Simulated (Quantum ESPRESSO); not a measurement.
**Carriers in Si**

Wanted: the gap, valleys, effective masses and constant-relaxation-time transport of Si.

Method: DFT PBEsol, scalar-relativistic, plane waves, GBRV ultrasoft pseudopotentials, in Quantum ESPRESSO 7.5.

**What experiment says.**

“Enhanced near-infrared absorber: two-step fabricated structured black silicon and its device application” (2018, pmc:6179974) reports for Si, diamond cubic, by absorptance spectroscopy with Tauc analysis (unstructured n-type silicon wafer, reference for black silicon, 300 K): band gap (indirect optical gap from Tauc plot of Kubelka-Munk function) 1.12 eV [Extrapolated Tauc tangent of Kubelka-Munk function at room temperature; phonon-assisted …].

Report form: the programs' logs are mostly left out.

**1. Starting point**

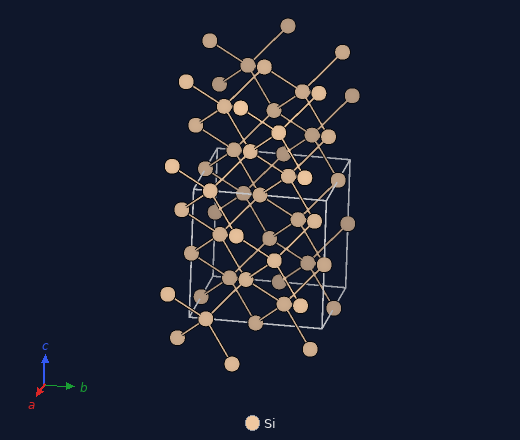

The cell as given, slightly off an axis (silicon light orange). 2×1×2 cells are drawn. This picture shows the conventional cell, with its axes. Some periodic images of atoms are drawn too.

**2. A first look on a coarse mesh**

A coarse mesh with broad smearing shows cheaply whether there is a gap and how far the cell is from rest. The later settings follow from it.

Contents of probe.in:

```
&CONTROL
  calculation = 'scf'
  prefix      = 'x'
  outdir      = './tmp'
  pseudo_dir  = './pseudo'
  tprnfor     = .true.
  tstress     = .true.
  verbosity   = 'high'
/
&SYSTEM
  ibrav       = 0
  nat         = 2
  ntyp        = 1
  ecutwfc     = 40.0
  ecutrho     = 240.0
  occupations = 'smearing'
  smearing    = 'gaussian'
  degauss     = 0.01
/
&ELECTRONS
  conv_thr         = 1.0d-07
  mixing_beta      = 0.7
  electron_maxstep = 100
/
ATOMIC_SPECIES
 Si     28.0850  Si.upf
CELL_PARAMETERS angstrom
     0.000000000    2.715500000    2.715500000
     2.715500000    0.000000000    2.715500000
     2.715500000    2.715500000    0.000000000
ATOMIC_POSITIONS crystal
 Si     0.000000000   0.000000000   0.000000000
 Si     0.250000000   0.250000000   0.250000000
K_POINTS automatic
 6 6 6 0 0 0
```

Launch:

```bash
$ OMP_NUM_THREADS=1 mpirun -n 4 pw.x -nk 4 -in probe.in > probe.out
```

The job ended after 1.6 s (4 MPI ranks of Arm Neoverse V1, shared host; peak memory 0.08 GiB).

Numbers from this step:

- free energy: -260.1152 eV
- energy per atom: -130.0576 eV
- volume per atom: 20.02 Å³
- pressure: 0.132 GPa
- gap on the ground-state mesh: 0.5940 eV

The cell starts near rest (0.1 GPa), and the mesh shows a gap of 0.59 eV.

**3. Relaxing the structure**

Gaps and masses hang on the geometry, which is therefore relaxed at this level first.

Contents of relax.in:

```
&CONTROL
  calculation   = 'vc-relax'
  prefix        = 'x'
  outdir        = './tmp'
  pseudo_dir    = './pseudo'
  tprnfor       = .true.
  tstress       = .true.
  forc_conv_thr = 2.0d-05
  etot_conv_thr = 1.0d-07
  nstep         = 40
/
&SYSTEM
  ibrav       = 0
  nat         = 2
  ntyp        = 1
  ecutwfc     = 40.0
  ecutrho     = 240.0
  occupations = 'fixed'
  nbnd        = 6
/
&ELECTRONS
  conv_thr         = 1.0d-11
  mixing_beta      = 0.7
  electron_maxstep = 100
/
&IONS
/
&CELL
  press_conv_thr = 0.1
/
ATOMIC_SPECIES
 Si     28.0850  Si.upf
CELL_PARAMETERS angstrom
     0.000000000    2.715500000    2.715500000
     2.715500000    0.000000000    2.715500000
     2.715500000    2.715500000    0.000000000
ATOMIC_POSITIONS crystal
 Si     0.000000000   0.000000000   0.000000000
 Si     0.250000000   0.250000000   0.250000000
K_POINTS automatic
 10 10 10 0 0 0
```

Launch:

```bash
$ OMP_NUM_THREADS=1 mpirun -n 4 pw.x -nk 4 -in relax.in > relax.out
```

Wall time 6.7 s (4 MPI ranks); peak memory 0.08 GiB; 27 s of CPU time.

Little changed from the start: no atom moved by 0.005 Å and no cell edge by 0.1 %.

Numbers from this step:

| Quantity | Value |
| --- | --- |
| free energy | -260.1401 eV |
| energy per atom | -130.0701 eV |
| volume per atom | 20.04 Å³ |
| pressure | 0 GPa |
| gap on the ground-state mesh | 0.4761 eV |

**4. Ground state**

The self-consistent density of the unstrained cell, on which its band runs build.

Contents of scf.in:

```
&CONTROL
  calculation = 'scf'
  prefix      = 'x'
  outdir      = './tmp'
  pseudo_dir  = './pseudo'
  tprnfor     = .true.
  tstress     = .true.
/
&SYSTEM
  ibrav       = 0
  nat         = 2
  ntyp        = 1
  ecutwfc     = 40.0
  ecutrho     = 240.0
  occupations = 'fixed'
  nbnd        = 6
/
&ELECTRONS
  conv_thr         = 1.0d-12
  mixing_beta      = 0.7
  electron_maxstep = 100
/
ATOMIC_SPECIES
 Si     28.0850  Si.upf
CELL_PARAMETERS angstrom
     0.000000000    2.716060276    2.716060276
     2.716060276    0.000000000    2.716060276
     2.716060276    2.716060276    0.000000000
ATOMIC_POSITIONS crystal
 Si     0.000000000   0.000000000   0.000000000
 Si     0.250000000   0.250000000   0.250000000
K_POINTS automatic
 10 10 10 0 0 0
```

Launch:

```bash
$ OMP_NUM_THREADS=1 mpirun -n 4 pw.x -nk 4 -in scf.in > scf.out
```

Wall time 2.6 s (4 MPI ranks); peak memory 0.08 GiB; 10 s of CPU time.

At this level the gap is 0.48 eV on the k-mesh of the self-consistent run, which can miss the band edges.

**5. Bands over the whole zone**

Transport needs the bands over the whole zone. They are solved at fixed density on 18×18×18 points, with empty bands.

Contents of nscf.in:

```
&CONTROL
  verbosity = 'high'
  calculation = 'nscf'
  prefix      = 'x'
  outdir      = './tmp'
  pseudo_dir  = './pseudo'
/
&SYSTEM
  nbnd = 12
  ibrav       = 0
  nat         = 2
  ntyp        = 1
  ecutwfc     = 40.0
  ecutrho     = 240.0
  occupations = 'fixed'
/
&ELECTRONS
  diago_full_acc = .true.
  diago_thr_init = 1.0d-9
  conv_thr         = 1.0d-12
  mixing_beta      = 0.7
  electron_maxstep = 100
/
ATOMIC_SPECIES
 Si     28.0850  Si.upf
CELL_PARAMETERS angstrom
     0.000000000    2.716060276    2.716060276
     2.716060276    0.000000000    2.716060276
     2.716060276    2.716060276    0.000000000
ATOMIC_POSITIONS crystal
 Si     0.000000000   0.000000000   0.000000000
 Si     0.250000000   0.250000000   0.250000000
K_POINTS automatic
 18 18 18 0 0 0
```

Launch:

```bash
$ OMP_NUM_THREADS=1 mpirun -n 4 pw.x -nk 4 -in nscf.in > nscf.out
```

The job ended after 8.3 s (4 MPI ranks; peak memory 0.08 GiB; 33 s of CPU time).

This step gave:

| Property | Result |
| --- | --- |
| gap on the band mesh | 0.4761 eV |

**6. Bands along a path**

The levels are followed along a path through the zone.

A path through the symmetry points, for the eye.

bands.in, as its differences from nscf.in of step 5:

```diff
@@ -2,3 +2,3 @@
   verbosity = 'high'
-  calculation = 'nscf'
+  calculation = 'bands'
   prefix      = 'x'
@@ -32,3 +32,12 @@
  Si     0.250000000   0.250000000   0.250000000
-K_POINTS automatic
- 18 18 18 0 0 0
+K_POINTS crystal
+ 50
+   0.000000000  0.000000000  0.000000000 1
+   0.062500000  0.000000000  0.062500000 1
+   0.125000000  0.000000000  0.125000000 1
+   0.187500000  0.000000000  0.187500000 1
+   0.250000000  0.000000000  0.250000000 1
+   0.312500000  0.000000000  0.312500000 1
+   0.375000000  0.000000000  0.375000000 1
+   0.437500000  0.000000000  0.437500000 1
+      [... 42 more points cut here ...]
```

Launch:

```bash
$ OMP_NUM_THREADS=1 mpirun -n 4 pw.x -nk 4 -in bands.in > bands.out
```

Run time: 3 s. Hardware: 4 MPI ranks; peak memory 0.08 GiB.

Electronic bands along the path, in eV, zero at the Fermi or highest occupied level of the dense run; v1 is the highest filled band, c1 the lowest empty one:

```csv
point,v3,v2,v1,c1,c2,c3,c4
Γ,0.00,0.00,0.00,2.52,2.52,2.52,3.30
X,-7.83,-2.87,-2.87,0.60,0.60,10.05,10.05
U,-7.24,-4.36,-2.44,1.10,4.05,7.42,7.95
jump to K,-7.24,-4.36,-2.44,1.10,4.05,7.42,7.95
Γ,0.00,0.00,0.00,2.52,2.52,2.52,3.30
L,-7.01,-1.20,-1.20,1.46,3.28,3.28,7.52
W,-7.66,-3.90,-3.90,4.18,4.18,4.94,4.94
X,-7.83,-2.87,-2.87,0.60,0.60,10.05,10.05
```

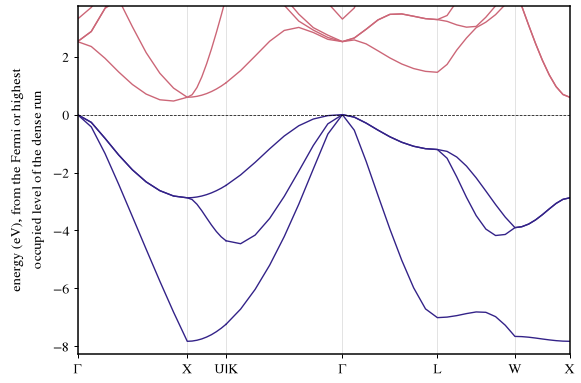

Electronic bands along the path; lines of filled and empty bands in two colours.

The path shows an indirect gap of 0.47 eV (valence top at Γ, conduction bottom between Γ and X). The least direct gap is 2.52 eV.

**7. Search between mesh points**

An extremum need not lie on a mesh point. Small steps around each candidate give slope and curvature, and a Newton step moves towards the true extremum.

Contents of bands.in:

```
&CONTROL
  verbosity = 'high'
  calculation = 'bands'
  prefix      = 'x'
  outdir      = './tmp'
  pseudo_dir  = './pseudo'
/
&SYSTEM
  nbnd = 12
  ibrav       = 0
  nat         = 2
  ntyp        = 1
  ecutwfc     = 40.0
  ecutrho     = 240.0
  occupations = 'fixed'
/
&ELECTRONS
  diago_full_acc = .true.
  diago_thr_init = 1.0d-9
  conv_thr         = 1.0d-12
  mixing_beta      = 0.7
  electron_maxstep = 100
/
ATOMIC_SPECIES
 Si     28.0850  Si.upf
CELL_PARAMETERS angstrom
     0.000000000    2.716060276    2.716060276
     2.716060276    0.000000000    2.716060276
     2.716060276    2.716060276    0.000000000
ATOMIC_POSITIONS crystal
 Si     0.000000000   0.000000000   0.000000000
 Si     0.250000000   0.250000000   0.250000000
K_POINTS crystal
 19
   0.000000000  0.444444444  0.444444444 1
   0.000000000  0.468500706  0.468500706 1
   0.024056261  0.444444444  0.468500706 1
   0.024056261  0.468500706  0.444444444 1
   0.017010345  0.461454790  0.478465135 1
  -0.017010345  0.461454790  0.444444444 1
   0.017010345  0.478465135  0.461454790 1
  -0.017010345  0.444444444  0.461454790 1
   0.034020691  0.461454790  0.461454790 1
   0.000000000  0.427434099  0.461454790 1
   0.000000000  0.420388183  0.420388183 1
  -0.024056261  0.444444444  0.420388183 1
  -0.024056261  0.420388183  0.444444444 1
  -0.017010345  0.427434099  0.410423754 1
   0.017010345  0.427434099  0.444444444 1
  -0.017010345  0.410423754  0.427434099 1
   0.017010345  0.444444444  0.427434099 1
  -0.034020691  0.427434099  0.427434099 1
   0.000000000  0.461454790  0.427434099 1
```

The job ended after 1.6 s (4 MPI ranks; peak memory 0.08 GiB; 6 s of CPU time).

**8. Search between mesh points**

Contents of bands.in:

```
&CONTROL
  verbosity = 'high'
  calculation = 'bands'
  prefix      = 'x'
  outdir      = './tmp'
  pseudo_dir  = './pseudo'
/
&SYSTEM
  nbnd = 12
  ibrav       = 0
  nat         = 2
  ntyp        = 1
  ecutwfc     = 40.0
  ecutrho     = 240.0
  occupations = 'fixed'
/
&ELECTRONS
  diago_full_acc = .true.
  diago_thr_init = 1.0d-9
  conv_thr         = 1.0d-12
  mixing_beta      = 0.7
  electron_maxstep = 100
/
ATOMIC_SPECIES
 Si     28.0850  Si.upf
CELL_PARAMETERS angstrom
     0.000000000    2.716060276    2.716060276
     2.716060276    0.000000000    2.716060276
     2.716060276    2.716060276    0.000000000
ATOMIC_POSITIONS crystal
 Si     0.000000000   0.000000000   0.000000000
 Si     0.250000000   0.250000000   0.250000000
K_POINTS crystal
 19
   0.000000000  0.425271625  0.425271625 1
   0.000000000  0.433290379  0.433290379 1
   0.008018754  0.425271625  0.433290379 1
   0.008018754  0.433290379  0.425271625 1
   0.005670115  0.430941740  0.436611855 1
  -0.005670115  0.430941740  0.425271625 1
   0.005670115  0.436611855  0.430941740 1
  -0.005670115  0.425271625  0.430941740 1
   0.011340230  0.430941740  0.430941740 1
   0.000000000  0.419601510  0.430941740 1
   0.000000000  0.417252871  0.417252871 1
  -0.008018754  0.425271625  0.417252871 1
  -0.008018754  0.417252871  0.425271625 1
  -0.005670115  0.419601510  0.413931395 1
   0.005670115  0.419601510  0.425271625 1
  -0.005670115  0.413931395  0.419601510 1
   0.005670115  0.425271625  0.419601510 1
  -0.011340230  0.419601510  0.419601510 1
   0.000000000  0.430941740  0.419601510 1
```

Run time: 1.6 s. Hardware: 4 MPI ranks; peak memory 0.08 GiB.

**9. Curvature at the band edges**

Central differences along 13 directions give the curvature at each extremum. Two step lengths are used, which the caption names.

Contents of bands.in:

```
&CONTROL
  verbosity = 'high'
  calculation = 'bands'
  prefix      = 'x'
  outdir      = './tmp'
  pseudo_dir  = './pseudo'
/
&SYSTEM
  nbnd = 12
  ibrav       = 0
  nat         = 2
  ntyp        = 1
  ecutwfc     = 40.0
  ecutrho     = 240.0
  occupations = 'fixed'
/
&ELECTRONS
  diago_full_acc = .true.
  diago_thr_init = 1.0d-9
  conv_thr         = 1.0d-12
  mixing_beta      = 0.7
  electron_maxstep = 100
/
ATOMIC_SPECIES
 Si     28.0850  Si.upf
CELL_PARAMETERS angstrom
     0.000000000    2.716060276    2.716060276
     2.716060276    0.000000000    2.716060276
     2.716060276    2.716060276    0.000000000
ATOMIC_POSITIONS crystal
 Si     0.000000000   0.000000000   0.000000000
 Si     0.250000000   0.250000000   0.250000000
K_POINTS crystal
 159
   0.000000000  0.422441539  0.422441539 1
   0.000000000  0.439732516  0.439732516 1
   0.017290977  0.422441539  0.439732516 1
   0.017290977  0.439732516  0.422441539 1
   0.012226567  0.434668106  0.446894673 1
  -0.012226567  0.434668106  0.422441539 1
   0.012226567  0.446894673  0.434668106 1
  -0.012226567  0.422441539  0.434668106 1
      [... 151 more points cut here ...]
```

Elapsed: 7.5 s, on 4 MPI ranks; peak memory 0.08 GiB.

Numbers from this step:

- gap: 0.4655 eV
- least direct gap at the extrema: 2.521 eV

Principal masses from central differences at 0.008 and 0.03 1/Å; none where several bands meet, where no mass tensor could be fitted or where the gap at the point is too small for a parabola; 0.04 and 0.08 1/Å away from Γ, extrapolated to zero step, since the plane-wave count jumps with k. Band extrema:

```
      band     point  k1      k2      k3  valleys in the zone  degeneracy  E - E_VBM (eV)  direct gap there (eV)  m1 (m_e)  m2 (m_e)  m3 (m_e)  DOS mass of one valley (m_e)  conductivity mass (m_e)  non-parabolicity (1/eV)
conduction  Γ-X 0.84   0  0.4224  0.4224                    6           1          0.4655                  3.242     0.189     0.189     0.941                         0.323                    0.258                        -
conduction         L   0       0     0.5                    4           1           1.462                  2.666     0.125     0.125      1.82                         0.306                    0.182                        -
   valence         Γ   0       0       0                    1           3               0                  2.521         -         -         -                             -                        -                        -
```

Cartesian directions of the cell. Directional masses, by row:

| band | point | branch from the edge | offset from the edge (eV) | m along 100 (m_e) | m along 010 (m_e) | m along 001 (m_e) | m along 110 (m_e) | m along 101 (m_e) | m along 011 (m_e) | m along 111 (m_e) |
| --- | --- | --- | --- | --- | --- | --- | --- | --- | --- | --- |
| conduction | Γ-X 0.84 | 1 | 0 | 0.947 | 0.189 | 0.189 | 0.315 | 0.315 | 0.189 | 0.257 |
| conduction | L | 1 | 0 | 0.182 | 0.182 | 0.182 | 0.331 | 0.126 | 0.126 | 0.14 |
| valence | Γ | 1 | 0 | 0.26 | 0.26 | 0.26 | 2.7 | 2.7 | 2.7 | 0.656 |
| valence | Γ | 2 | 0 | 0.26 | 0.26 | 0.26 | 0.26 | 0.26 | 0.26 | 0.656 |
| valence | Γ | 3 | 0 | 0.166 | 0.166 | 0.166 | 0.105 | 0.105 | 0.105 | 0.0936 |

The band alignment (eV, zero at the valence-band maximum):

```
                     energy (eV)
conduction Γ-X 0.84         0.47
       conduction L         1.46
          valence Γ         0.00
          valence Γ         0.00
          valence Γ         0.00
```

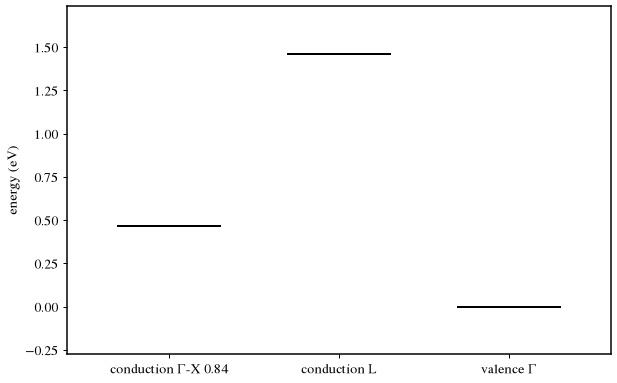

Band alignment.

The refined gap is 0.466 eV, 11 meV under the value on the ground-state mesh, which misses an extremum. The valence top is threefold here, which spin–orbit coupling would split.

(Part 1 of 2 ends here.)

[Launcher and loader lines and one remark on files are left out of these logs.]

[Logs are printed without paths, hosts, clocks, repeated set-up lines and the standing remarks that a program may print on its own settings, such as how far it seeks lower states.]

[Hosts, paths, dates, database ids (printed as entryN), source tags and the programs' standing remarks are cut or masked in the printed files.]
